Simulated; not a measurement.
# SiF+ (quintet): correlated methods under varied settings

Aim: run SiF+ (quintet) at one geometry under a spread of methods and options, and see what each costs and gives.

Computed with an electronic-structure code, Gaussian basis. Level: the settings change from run to run.

13 further runs of the same task are left out: 4 for a known fault of the program, 4 that didn't finish, 5 set aside as unsound or not needed.

### 1 The geometry

The geometry is a PBE0/def2-TZVP stationary point (not a proven minimum) of the parent state, kept for this charge and spin.

2 atoms, charge 1, spin multiplicity 5.

Atoms are counted from 1 here; the program's logs count them from 0.

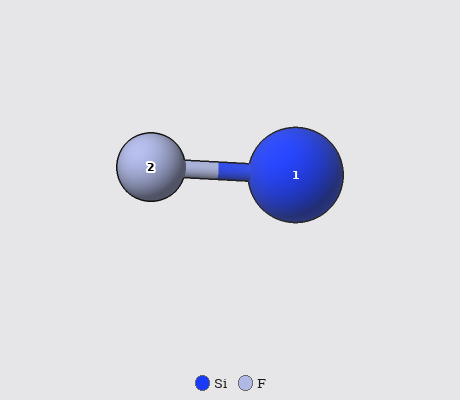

The structure; silicon blue, fluorine light blue; atoms are numbered from 1 in the order of the file.

### 2 CASSCF(4,9)/6-31G

File in.yaml:

```yaml
crystal:
  periodic: [false, false, false]
  atoms:
    - {symbol: Si, position_ang: [0.000000, 0.000000, 0.000000]}
    - {symbol: F, position_ang: [0.000000, 0.000000, 1.554800]}
basis:
  gaussian: {orbitals: 6-31G}
total_charge: 1
magnetization: {spin_polarized: false, initial_magnetization: 4}
correlation: {active_space: {window: {electrons: 4, orbitals: 9}, states: [{multiplicity: 5, weights: [1, 0.5]}]}}
scf: {lower_state_search: light}
```

Command:

```bash
$ dft run in.yaml --threads 1 --pin off --events-out ev --progress --plain --max-ram 2393MiB
```

Log:

```text
Functional definition: HF
  name "HF"
  cite "Fock, Z. Phys. 61, 126 (1930) doi:10.1007/BF01340294"
  parent pbe
  exchange = exact_x
  correlation = 0
397 factors; integrals over basis functions are off by at most 4.2e-8 eV
mean field evaluation 1: about -10547.9704 eV, gradient 1.7e1 eV
mean field evaluation 2: about -10548.1750 eV, gradient 1.6e1 eV
mean field evaluation 4: about -10549.3058 eV, gradient 1.4e0 eV
mean field evaluation 8: about -10549.3228 eV, gradient 1.2e-1 eV
mean field evaluation 16: about -10549.0902 eV, gradient 6.4e0 eV
mean field -10549.32282649 eV, -387.6804632855 hartree, gradient 5.9e-7 eV, S^2 6.000000; 2 other end points of the search recorded, 0 dependent functions left out
reference -10549.32282649 eV, -387.6804632855 hartree; 13, 9 occupied and 9, 13 virtual orbitals, 397 factors
state -10549.35382814 eV, -387.6816025754 hartree
state -10545.34184286 eV, -387.5341648355 hartree
Total energy: -10548.01649971 eV, -387.6324566621 hartree
```

It took 6.5 s on 1 thread of Intel Xeon at 2.50GHz, shared host.

From the report: 126 determinants; active occupations (of the averaged states) 1.00, 1.00, 1.00, 0.67, 0.33, 0.00, 0.00, 0.00, 0.00.

### 3 CASCI(6,8)/6-31G

File in.yaml:

```yaml
crystal:
  periodic: [false, false, false]
  atoms:
    - {symbol: Si, position_ang: [0.000000, 0.000000, 0.000000]}
    - {symbol: F, position_ang: [0.000000, 0.000000, 1.554800]}
basis:
  gaussian: {orbitals: 6-31G}
total_charge: 1
magnetization: {spin_polarized: false, initial_magnetization: 4}
hamiltonian: {pseudopotentials: {relativity: none}}
correlation: {active_space: {window: {electrons: 6, orbitals: 8}, fixed_orbitals: true}}
```

Same command.

Log:

```text
Functional definition: HF
  name "HF"
  cite "Fock, Z. Phys. 61, 126 (1930) doi:10.1007/BF01340294"
  parent pbe
  exchange = exact_x
  correlation = 0
215 factors; integrals over basis functions are off by at most 1.7e-4 eV
mean field evaluation 1: about -10547.9849 eV, gradient 1.7e1 eV
mean field evaluation 2: about -10548.1811 eV, gradient 1.6e1 eV
mean field evaluation 4: about -10549.3067 eV, gradient 1.4e0 eV
mean field evaluation 8: about -10549.3225 eV, gradient 1.2e-1 eV
mean field evaluation 16: about -10549.0899 eV, gradient 6.4e0 eV
mean field -10549.32250949 eV, -387.6804516360 hartree, gradient 5.8e-7 eV, S^2 6.000000; 2 other end points of the search recorded, 0 dependent functions left out
reference -10549.32250949 eV, -387.6804516360 hartree; 13, 9 occupied and 9, 13 virtual orbitals, 215 factors
state -10549.33481118 eV, -387.6809037147 hartree
Total energy: -10549.33481118 eV, -387.6809037147 hartree
```

It took 0.86 s on 1 thread of Intel Xeon at 2.50GHz, shared host.

From the report: 116 determinants; active occupations 2.00, 1.00, 1.00, 1.00, 1.00, 0.00, 0.00, 0.00.

### 4 BCCD on ROHF/6-31G

File in.yaml:

```yaml
crystal:
  periodic: [false, false, false]
  atoms:
    - {symbol: Si, position_ang: [0.000000, 0.000000, 0.000000]}
    - {symbol: F, position_ang: [0.000000, 0.000000, 1.554800]}
basis:
  gaussian: {orbitals: 6-31G}
total_charge: 1
magnetization: {spin_polarized: false, initial_magnetization: 4}
hamiltonian: {pseudopotentials: {relativity: scalar}}
correlation: {method: bccd, electrons: outside_noble_gas}
output: {forces: true}
```

Launched as before.

Log, cut to the lines that bear on the results:

```text
Functional definition: HF
  name "HF"
  cite "Fock, Z. Phys. 61, 126 (1930) doi:10.1007/BF01340294"
  parent pbe
[...]
218 factors; integrals over basis functions are off by at most 1.7e-4 eV
[...]
mean field -10566.35729800 eV, -388.3064685673 hartree, gradient 5.9e-7 eV, S^2 6.000000; 3 other end points of the search recorded, 0 dependent functions left out
[...]
determinant -10566.35729800 eV, -388.3064685673 hartree, with singles and doubles -10568.83123364 eV, -388.3973840252 hartree
determinant -10564.57390361 eV, -388.2409300323 hartree, with singles and doubles -10567.01398769 eV, -388.3306014683 hartree
6 core orbitals not correlated: weight in the atoms' cores, before any rotation towards them, 1.000 or more for the frozen orbitals, at most 0.000 for the correlated occupied ones
reference -10566.35729800 eV, -388.3064685673 hartree; 7, 3 occupied and 9, 13 virtual orbitals, 218 factors
second order -2.25077673 eV of doubles, -0.02322084 eV of singles
cycle   1  -2.47097068 eV  change    3.0e-3 eV  update   3.8e-3
[...]
cycle  10  -2.46900848 eV  change   -4.5e-9 eV  update   4.1e-7
[...]
Total energy: -10568.82630648 eV, -388.3972029554 hartree
Relativity: scalar
Atom 0 at     0.000000     0.000000     0.000000 Å, force    -0.000000    -0.000000   -15.169863 eV/Å
Atom 1 at     0.000000     0.000000     1.554800 Å, force     0.000000     0.000000    15.169863 eV/Å
Dipole moment:     0.000000    -0.000000    -0.129631 e Å
```

Run time: 4.6 s. Hardware: 1 thread of Intel Xeon at 2.50GHz, shared host.

From the report: correlation -2.4690 eV; largest double amplitude 0.04.

### 5 FCI/STO-3G

File in.yaml:

```yaml
crystal:
  periodic: [false, false, false]
  atoms:
    - {symbol: Si, position_ang: [0.000000, 0.000000, 0.000000]}
    - {symbol: F, position_ang: [0.000000, 0.000000, 1.554800]}
basis:
  gaussian: {orbitals: STO-3G}
total_charge: 1
magnetization: {spin_polarized: false, initial_magnetization: 4}
correlation: {method: fci, electrons: outside_noble_gas}
```

Same command.

Log:

```text
Functional definition: HF
  name "HF"
  cite "Fock, Z. Phys. 61, 126 (1930) doi:10.1007/BF01340294"
  parent pbe
  exchange = exact_x
  correlation = 0
223 factors; integrals over basis functions are off by at most 5.6e-8 eV
mean field evaluation 1: about -10425.6821 eV, gradient 4.9e0 eV
mean field evaluation 2: about -10425.7202 eV, gradient 4.9e0 eV
mean field evaluation 4: about -10425.9162 eV, gradient 1.0e-1 eV
mean field evaluation 8: about -10425.9163 eV, gradient 2.3e-6 eV
mean field evaluation 16: about -10425.9163 eV, gradient 2.3e-6 eV
mean field -10425.91628763 eV, -383.1453566307 hartree, gradient 2.3e-6 eV, S^2 6.000000; 2 other end points of the search recorded, 0 dependent functions left out
6 core orbitals not correlated: weight in the atoms' cores, before any rotation towards them, 1.000 or more for the frozen orbitals, at most 0.000 for the correlated occupied ones
reference -10425.91628763 eV, -383.1453566307 hartree; 7, 3 occupied and 1, 5 virtual orbitals, 223 factors
state -10426.13299511 eV, -383.1533204837 hartree
Total energy: -10426.13299511 eV, -383.1533204837 hartree
```

Wall time 0.98 s (1 thread of Intel Xeon at 2.50GHz, shared host).

From the report: 112 determinants, symmetry B1.

### 6 BCCD(T) on ROHF/6-31G

File in.yaml:

```yaml
crystal:
  periodic: [false, false, false]
  atoms:
    - {symbol: Si, position_ang: [0.000000, 0.000000, 0.000000]}
    - {symbol: F, position_ang: [0.000000, 0.000000, 1.554800]}
basis:
  gaussian: {orbitals: 6-31G, fitting: {mean_field: def2-universal-jkfit}}
total_charge: 1
magnetization: {spin_polarized: false, initial_magnetization: 4}
correlation: {method: bccd_t, electrons: outside_noble_gas}
```

Same command.

Log, cut to the lines that bear on the results:

```text
Functional definition: HF
  name "HF"
  cite "Fock, Z. Phys. 61, 126 (1930) doi:10.1007/BF01340294"
  parent pbe
[...]
205 factors; integrals over basis functions are off by at most 2.7e-3 eV
[...]
mean field -10549.32166276 eV, -387.6804205193 hartree, gradient 9.5e-7 eV, S^2 6.000000; 3 other end points of the search recorded, 0 dependent functions left out
determinant -10549.32166276 eV, -387.6804205193 hartree, with singles and doubles -10551.79648161 eV, -387.7713684346 hartree
determinant -10547.54769960 eV, -387.6152285758 hartree, with singles and doubles -10549.98954789 eV, -387.7049648452 hartree
6 core orbitals not correlated: weight in the atoms' cores, before any rotation towards them, 1.000 or more for the frozen orbitals, at most 0.000 for the correlated occupied ones
reference -10549.32166276 eV, -387.6804205193 hartree; 7, 3 occupied and 9, 13 virtual orbitals, 205 factors
second order -2.25177276 eV of doubles, -0.02317219 eV of singles
cycle   1  -2.47186850 eV  change    3.0e-3 eV  update   3.7e-3
[...]
cycle   7  -2.46991400 eV  change   -5.2e-6 eV  update   1.0e-5
perturbative correction -0.02762108 eV, -0.0010150560 hartree
Total energy: -10551.81919784 eV, -387.7722032408 hartree
```

It took 3.4 s on 1 thread of Intel Xeon at 2.50GHz, shared host.

From the report: correlation -2.4975 eV; largest double amplitude 0.04.

### 7 The runs in one table

Where basis and cores are those of an earlier FCI/6-31G run (-10551.8244 eV), and the state is the same kind, the miss against it is given.

```tsv
level	correlated	functions	energy (eV)	from FCI (meV)	time
CASSCF(4,9)/6-31G (mean of several states)		22	-10548.0165		6.5 s
CASCI(6,8)/6-31G		22	-10549.3348		0.86 s
BCCD on ROHF/6-31G (relativity set)	outside noble gas	22	-10568.8263		4.6 s
FCI/STO-3G	outside noble gas	14	-10426.1330		0.98 s
BCCD(T) on ROHF/6-31G	outside noble gas	22	-10551.8192	5.2	3.4 s
```

### 8 What came out

| quantity | value |
| --- | --- |
| runs | 5 |
| quickest | CASCI(6,8)/6-31G, 0.86 s |
| slowest | CASSCF(4,9)/6-31G (mean of several states), 6.5 s |

Total energies in different bases, with other cores or another treatment of relativity can't be set against each other. CASSCF(4,9)/6-31G (mean of several states) took 8 times as long as CASCI(6,8)/6-31G; the jobs differ in more than the method.
